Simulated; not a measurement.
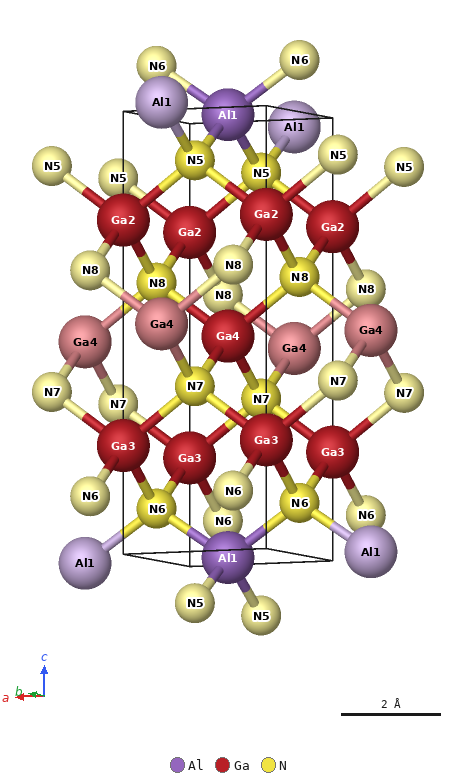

The starting structure (ball-and-stick view of the cell of the calculation, seen at an oblique angle; neighbours outside the cell are drawn fainter; atoms are numbered from 1 in the order of the input). Near neighbours in the crystal (not all of them lie inside the picture): Al has 4 N at 1.91 Å; Ga has 4 N at 1.96 to 1.97 Å; N has 2 Al at 1.91 Å and 2 Ga at 1.97 Å; N has 4 Ga at 1.96 to 1.97 Å.

## Geometry relaxation of AlGa3N4 (part 1 of 2)

The run: geometry relaxation of AlGa3N4 (P-4m2, 8 atoms in the cell). Method and program: DFT PBE, scalar-relativistic, plane waves, PAW, no spin polarisation.

The structure was made by a generator, so it may or may not be a known phase. Figures and captions count atoms from 1; the log counts them from 0 in places.

Input file
```yaml
crystal:
  lattice:
    - [3.1929258782, 0.0, 0.0]
    - [0.0, 3.1929258782, 0.0]
    - [0.0, 0.0, 9.0066911826]
  atoms:
    - { symbol: Al, position: [0.5, 0.5, 0.0] }
    - { symbol: Ga, position: [0.0, 0.0, 0.7545476341] }
    - { symbol: Ga, position: [0.0, 0.0, 0.2454523659] }
    - { symbol: Ga, position: [0.5, 0.5, 0.5] }
    - { symbol: "N", position: [0.5, 0.0, 0.8830153804] }
    - { symbol: "N", position: [0.0, 0.5, 0.1169846196] }
    - { symbol: "N", position: [0.5, 0.0, 0.3728708887] }
    - { symbol: "N", position: [0.0, 0.5, 0.6271291113] }
basis:
  ecutwfc: 420
kpoints:
  mp_grid: { grid: [8, 8, 4] }
hamiltonian:
  xc: pbe
scf:
  occupations: { method: fixed }
output:
  forces: true
  stress: true
  eigenvalues: true
  write_density: true
  write_potential: true
  elf: true
  volumetric_format: npy
relax:
  adjacent_minimum: "off"
  f_tol: 0.001
  max_steps: 60
  cell: { stress_tol: 0.01 }
```

Launched with:
```bash
dft run input.yaml --threads 1 --pin off --max-ram 2560MiB --backend cpu --events-out ev --progress --plain --runs-dir out
```

Log
```
Engine: dft, x86_64-unknown-linux-gnu
Pseudopotentials: kind: paw
Pseudopotential: Al, paw, valence charge 3, recommended cutoff 420 eV (normal), Al.paw
Pseudopotential: Ga, paw, valence charge 13, recommended cutoff 420 eV (normal), Ga.paw
Pseudopotential: N, paw, valence charge 5, recommended cutoff 420 eV (normal), N.paw
Functional definition: PBE
  parameter kappa = 0.804
  parameter beta = 0.06672455060314922
  exchange = pbe_x(kappa = kappa, mu = beta*pi^2/3)
  correlation = pbe_c(beta = beta)
Crystal: 8 atoms, lattice volume = 91.821 Å³
Basis set: ecut = 420 eV, 1815 PW (Γ), exchange–correlation on 48×48×128 points (8 copies of the dense FFT grid, shifted against one another)
Bands: 39, of which v1, the nominal top of the filled ones, is band 31 counted from 1 (30 counted from 0)
Symmetry: 8 space group operations
Space group: P-4m2 (ITA 115), of the structure as read, at distance tolerance 4.5e-5 Å
k-points: 45 of 256 (time reversal used)
Non-local potential: Al, projectors of the file, l = 0: 2, l = 1: 2, l = 2: 1
Non-local potential: Ga, projectors of the file, l = 0: 2, l = 1: 2, l = 2: 3, l = 3: 1
Non-local potential: N, projectors of the file, l = 0: 2, l = 1: 2, l = 2: 1
PAW form: soft (Blöchl's): semilocal exchange-correlation on the pseudo side does not see the compensation charge
PAW one-centre angular grid: Al, 110 points (default); XC on 64 Gauss nodes
PAW one-centre angular grid: Ga, 590 points (default); XC on 64 Gauss nodes
PAW one-centre angular grid: N, 110 points (default); XC on 64 Gauss nodes
Initial density: superposition of atomic densities (neutral atoms: chi_scale 0, normalization atom), corrected by the library's trained network
Initial wavefunctions: pseudopotential atomic-orbital guess
Functional: x = pbe(κ = 0.804, μ = 0.2195149727645171), c = pbe(β = 0.06672455060314922)
SCF iter   1: F=—  HF=-13427.916118 eV  |F-HF|=—  |Δ(HF+E_count)|=         —  Δρ=9.94e-4  dr2=2.22e-3  ethr=1.77e-3  ⟨swp⟩=4.8  Hψ=5894  notcnv=0  defer=256
preconditioner: auto → Resta (q_TF=auto, 2.555 Å⁻¹)  ε∞=4.6  [insulator: Δε(μ)=2.047 eV  Ē_g=16.002 eV  n_scr=26 (ndim 8)  ℏωp=30.5 eV  f_vac=0.000  ε∞_Penn≈4.6]
SCF iter   2: F=—  HF=-13427.916534 eV  |F-HF|=—  |Δ(HF+E_count)|=   4.16e-4  Δρ=6.09e-4  dr2=3.09e-4  ethr=3.59e-6  ⟨swp⟩=2.1  Hψ=3606  notcnv=0  defer=270
SCF iter   3: F=—  HF=-13427.916644 eV  |F-HF|=—  |Δ(HF+E_count)|=   1.11e-4  Δρ=2.49e-4  dr2=8.07e-5  ethr=4.99e-7  ⟨swp⟩=3.0  Hψ=3264  notcnv=0  defer=265
SCF iter   4: F=—  HF=-13427.916727 eV  |F-HF|=—  |Δ(HF+E_count)|=   8.28e-5  Δρ=7.61e-5  dr2=4.31e-6  ethr=1.30e-7  ⟨swp⟩=2.2  Hψ=2693  notcnv=0  defer=194
SCF iter   5: F=—  HF=-13427.916729 eV  |F-HF|=—  |Δ(HF+E_count)|=   1.54e-6  Δρ=4.20e-5  dr2=1.21e-6  ethr=6.95e-9  ⟨swp⟩=2.0  Hψ=2994  notcnv=0  defer=200
SCF iter   6: F=-13427.916729 eV  HF=-13427.916729 eV  |F-HF|=7.17e-8  |Δ(HF+E_count)|=   1.88e-7  Δρ=9.88e-6  dr2=5.70e-8  ethr=1.61e-10  ⟨swp⟩=12.9  Hψ=13666  notcnv=0
SCF 1 converged in 6 iterations: F = -13427.916729 eV  dr2 = 5.70e-8
  greatest PAW one-centre occupation: 0.995 electrons in one spin orbital (limit 2), on the Ga atom at site 2 (counted from 0), in its partial waves of l = 2
relax step   1: F+E_penalty+E_count = -13427.91672870 eV  Δ(F+E_penalty+E_count) = +0.000e0 eV  max|allowed force component| = 3.814e-3 eV/Å  Δτ_max = 0.0000 Å  P = +0.012 GPa  Ω = 91.821 Å³  (6 SCF iters, dr2 threshold 1.00e-7 eV, accepted)
Crystal: 8 atoms, lattice volume = 91.825 Å³
Initial density: handed on by an earlier stage of this run
Initial wavefunctions: those handed on with the density
iter 1 solved again at ethr=6.80e-10 eV; its pass at ethr=3.10e-3 eV (dr2=4.22e-7 eV) is discarded
SCF iter   1: F=—  HF=-13427.916656 eV  |F-HF|=—  |Δ(HF+E_count)|=         —  Δρ=3.39e-5  dr2=4.90e-7  ethr=6.80e-10  ⟨swp⟩=2.0  Hψ=6703  notcnv=0  defer=1
preconditioner: auto → Resta (q_TF=auto, 2.555 Å⁻¹)  ε∞=4.6  [insulator: Δε(μ)=2.046 eV  Ē_g=15.999 eV  n_scr=26 (ndim 8)  ℏωp=30.5 eV  f_vac=0.000  ε∞_Penn≈4.6]
SCF iter   2: F=—  HF=-13427.916720 eV  |F-HF|=—  |Δ(HF+E_count)|=   6.39e-5  Δρ=1.71e-5  dr2=1.25e-7  ethr=6.80e-10  ⟨swp⟩=2.1  Hψ=2922  notcnv=0  defer=1
SCF iter   3: F=—  HF=-13427.916720 eV  |F-HF|=—  |Δ(HF+E_count)|=   2.13e-8  Δρ=5.32e-6  dr2=2.05e-8  ethr=2.02e-10  ⟨swp⟩=2.6  Hψ=3035  notcnv=0  defer=1
SCF iter   4: F=-13427.916720 eV  HF=-13427.916720 eV  |F-HF|=4.27e-10  |Δ(HF+E_count)|=   1.79e-9  Δρ=1.55e-6  dr2=2.26e-9  ethr=3.97e-12  ⟨swp⟩=8.0  Hψ=12304  notcnv=0
SCF 2 converged in 4 iterations: F = -13427.916720 eV  dr2 = 2.26e-9
relax step   2: F+E_penalty+E_count = -13427.91671966 eV  Δ(F+E_penalty+E_count) = +9.039e-6 eV  max|allowed force component| = 1.267e-3 eV/Å  Δτ_max = 0.0002 Å  P = +0.005 GPa  Ω = 91.825 Å³  energy of the carried Pulay correction = -1.121e-5 eV  (4 SCF iters, dr2 threshold 2.46e-9 eV, accepted)
Crystal: 8 atoms, lattice volume = 91.827 Å³
iter 1 solved again at ethr=1.56e-10 eV; its pass at ethr=3.10e-3 eV (dr2=9.70e-8 eV) is discarded
SCF iter   1: F=—  HF=-13427.916648 eV  |F-HF|=—  |Δ(HF+E_count)|=         —  Δρ=1.56e-5  dr2=1.25e-7  ethr=1.56e-10  ⟨swp⟩=2.0  Hψ=6697  notcnv=0
SCF iter   2: F=—  HF=-13427.916712 eV  |F-HF|=—  |Δ(HF+E_count)|=   6.39e-5  Δρ=7.22e-6  dr2=2.17e-8  ethr=1.56e-10  ⟨swp⟩=2.0  Hψ=2961  notcnv=0
SCF iter   3: F=—  HF=-13427.916712 eV  |F-HF|=—  |Δ(HF+E_count)|=  5.22e-10  Δρ=2.21e-6  dr2=3.47e-9  ethr=3.50e-11  ⟨swp⟩=3.0  Hψ=3108  notcnv=0
SCF iter   4: F=—  HF=-13427.916712 eV  |F-HF|=—  |Δ(HF+E_count)|=  4.40e-10  Δρ=6.09e-7  dr2=3.96e-10  ethr=5.59e-12  ⟨swp⟩=2.0  Hψ=2865  notcnv=0
SCF iter   5: F=-13427.916712 eV  HF=-13427.916712 eV  |F-HF|=8.19e-11  |Δ(HF+E_count)|=  2.36e-11  Δρ=2.95e-7  dr2=4.18e-11  ethr=1.00e-12  ⟨swp⟩=8.1  Hψ=9864  notcnv=0
SCF 3 converged in 5 iterations: F = -13427.916712 eV  dr2 = 4.18e-11
relax step   3: F+E_penalty+E_count = -13427.91671175 eV  Δ(F+E_penalty+E_count) = +7.914e-6 eV  max|allowed force component| = 5.905e-5 eV/Å  Δτ_max = 0.0001 Å  P = +0.000 GPa  Ω = 91.827 Å³  energy of the carried Pulay correction = -1.931e-5 eV  (5 SCF iters, dr2 threshold 1.00e-10 eV, accepted)
Initial wavefunctions: pseudopotential atomic-orbital guess (no wavefunctions were taken with the density)
iter 1 solved again at ethr=2.68e-8 eV; its pass at ethr=3.10e-3 eV (dr2=1.66e-5 eV) is discarded
SCF iter   1: F=—  HF=-13427.916664 eV  |F-HF|=—  |Δ(HF+E_count)|=         —  Δρ=1.68e-6  dr2=7.98e-10  ethr=2.68e-8  ⟨swp⟩=3.1  Hψ=10587  notcnv=0  defer=269
eigensolver tolerance schedule: the retry pair's looser diagonalisation over-reported the residual by 20859.08 of it (diagonalisation noise at 0.22 of the residual, at the tolerance the schedule requests for it); recorded, not acted on — ethr = c·dr2/N_el stays at c = 1.0e-1
preconditioner: auto → Resta (q_TF=auto, 2.555 Å⁻¹)  ε∞=4.6  [insulator: Δε(μ)=2.046 eV  Ē_g=16.003 eV  n_scr=26 (ndim 8)  ℏωp=30.5 eV  f_vac=0.000  ε∞_Penn≈4.6]
SCF iter   2: F=—  HF=-13427.916728 eV  |F-HF|=—  |Δ(HF+E_count)|=   6.37e-5  Δρ=9.55e-7  dr2=2.90e-10  ethr=1.29e-12  ⟨swp⟩=3.1  Hψ=3859  notcnv=0  defer=222
SCF iter   3: F=—  HF=-13427.916728 eV  |F-HF|=—  |Δ(HF+E_count)|=  1.40e-10  Δρ=6.24e-7  dr2=8.68e-11  ethr=1.00e-12  ⟨swp⟩=1.0  Hψ=1629  notcnv=0  defer=222
SCF iter   4: F=—  HF=-13427.916728 eV  |F-HF|=—  |Δ(HF+E_count)|=  1.89e-10  Δρ=1.91e-7  dr2=1.44e-11  ethr=1.00e-12  ⟨swp⟩=1.0  Hψ=1629  notcnv=0  defer=222
SCF iter   5: F=-13427.916728 eV  HF=-13427.916728 eV  |F-HF|=1.09e-11  |Δ(HF+E_count)|=  1.82e-11  Δρ=6.14e-8  dr2=1.38e-12  ethr=1.00e-12  ⟨swp⟩=10.8  Hψ=9906  notcnv=0
SCF 4 converged in 5 iterations: F = -13427.916728 eV  dr2 = 1.38e-12
  greatest PAW one-centre occupation: 0.995 electrons in one spin orbital (limit 2), on the Ga atom at site 1 (counted from 0), in its partial waves of l = 2
relax step   4: F+E_penalty+E_count = -13427.91672755 eV  Δ(F+E_penalty+E_count) = -1.581e-5 eV  max|allowed force component| = 7.223e-5 eV/Å  Δτ_max = 0.0000 Å  P = +0.001 GPa  Ω = 91.827 Å³  stress off target by 1.69e-3 GPa  SCF on the basis re-selected at this cell (its energy is not comparable with the rows above)  (5 SCF iters)
```

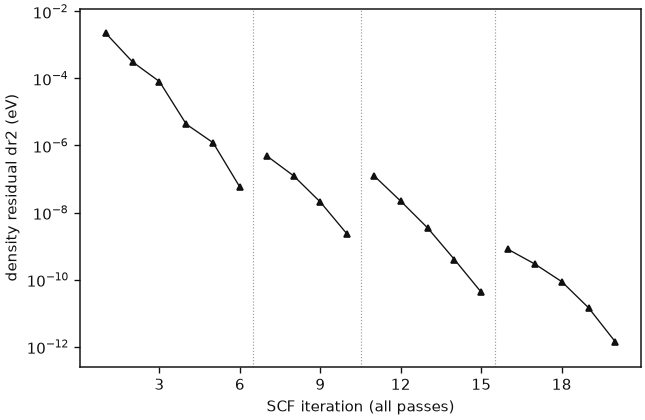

Convergence of the self-consistent field: density residual dr2 against the SCF iteration. The dotted lines part the SCF passes of the relaxation: geometry steps, rejected trials and re-solves on a re-selected basis. The passes take 6, 4, 5 and 5 iterations.

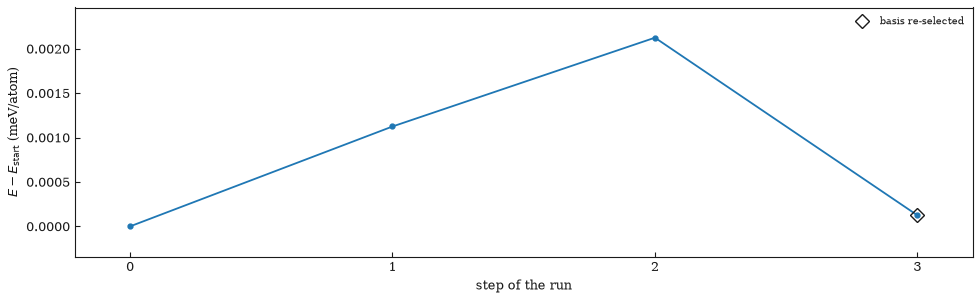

Progress of the relaxation, step by step (the first geometry is step 0 here and step 1 in the log). No atom moves by more than 0.005 Å. The cell stays as it was. The space group stays P-4m2 (No. 115). The energy rises by next to nothing (0.0 meV per atom) in 2 geometry steps. The largest force component goes from 0.0038 to under 0.0001 eV/Å. Pressure: 0.01 GPa at the start and 0.00 GPa at the end. A last SCF at the same geometry on a re-selected plane-wave basis shifts the energy by next to nothing (0.0 meV per atom).

```
basis re-selected at this cell: Δ(F+E_penalty+E_count) = -1.581e-5 eV, ΔP = +0.000 GPa vs the last step (what re-selecting the basis moved, of the pressure what is left beyond the Pulay correction that the steps carried, after the strain that the cell walked since its last selection, with what the two solves' SCF thresholds leave and, on support functions, any second-order correction that the steps lacked; it is no measure of the basis error at this ecutwfc). This SCF's stress stands 1.69e-3 GPa from its target on what of the cell is left free (relax.cell.stress_tol is 1.00e-2 GPa) and its largest allowed force component is 7.22e-5 eV/Å (relax.f_tol is 1.00e-3 eV/Å): within both
SCF converged after 5 iterations
Free energy (F): -13427.916728 eV
Harris-Foulkes:  -13427.916728 eV  (|F-HF|=1.09e-11)
Internal energy: -13427.916728 eV  (E = F + TS)
E sigma→0 (E₀):  -13427.916728 eV
Fermi energy:    8.703557 eV
--- Per-component energies (eV) ---
  E_band       = -33.605901
  E_kinetic    = 896.435643
  E_local      = -6937.712982  (includes V_loc(G=0)·N_el)
  E_nonlocal   = 1477.970784
  E_hartree    = 3186.732505
  E_xc         = -486.775441
  E_vxc        = -508.449607  (∫ρ·V_xc dr)
  E_paw        = -6955.943879  (= ΣΔE_a)
  E_vpaw       = -1335.315043  (= ΣTr[D̂ρ^β])
  E_aug_tail   = 0.000330  (compensation charges beyond the density's cutoff)
  E_ewald      = -4608.623686
  E_smearing   = -0.000000  (= −TS)
  E_closure    = 0.000000  (closes the sum)
  Σ components = -13427.916728   (vs F -13427.916728, Δ=0.00e0)
```

Cost: the PBE cell relaxation behind this (8 atoms in its input) took 18 s of wall time on one thread of AMD EPYC 9B45 (Zen 5), with a peak memory of 0.47 GiB. The host was shared, and the program was a development build.
